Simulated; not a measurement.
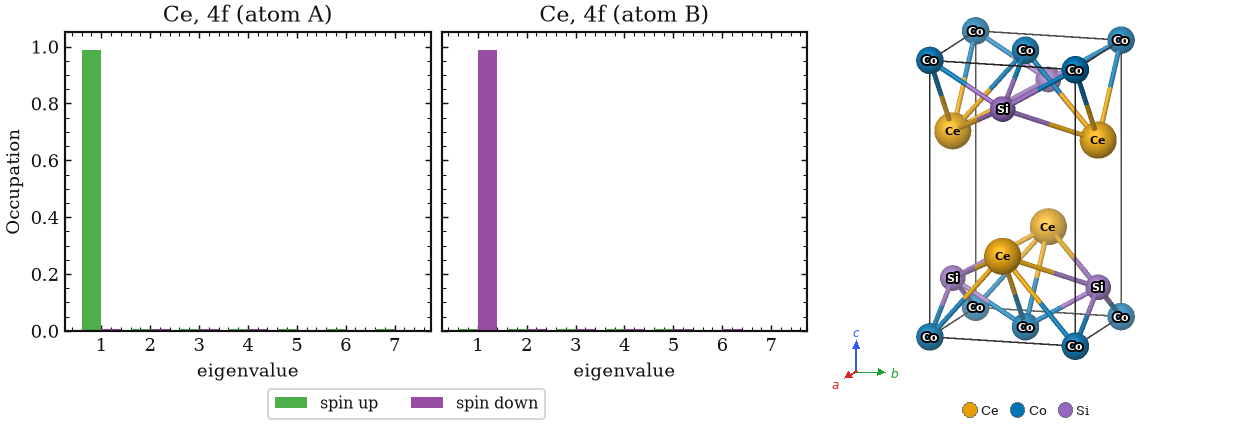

Eigenvalues of the local occupation matrix of the f shell, one panel for each unlike atom (Löwdin-orthogonalised atomic projectors). The structure is drawn too.

Structure: CeCoSi, space group P4/nmm (No. 129), 6 atoms in the cell, CeCoSi type.

DFT PBE+U, scalar-relativistic, plane waves, PAW, Ueff = 5 eV on Ce f, spin-polarised, 4×4×2 k mesh, Gaussian smearing of 0.05 eV.

What configuration do these occupations show?

Counting eigenvalues over 0.6 as filled, Ce (atom A) has 1 filled f state (f¹), 1 up and 0 down; the eigenvalues sum to 1.1; Ce (atom B) has 1 filled f state (f¹), 0 up and 1 down; the eigenvalues sum to 1.1.

The run may have settled in a state above the lowest, so this need not be the ground state. Some starting moments didn't survive the run. The k mesh is coarse for this system.

Run time: the PBE+U single point behind this (6 atoms in its input) took 80 s of wall time on 4 threads of Arm Neoverse V2, with a peak memory of 0.74 GiB. The host was shared with other jobs. The program was a development build.
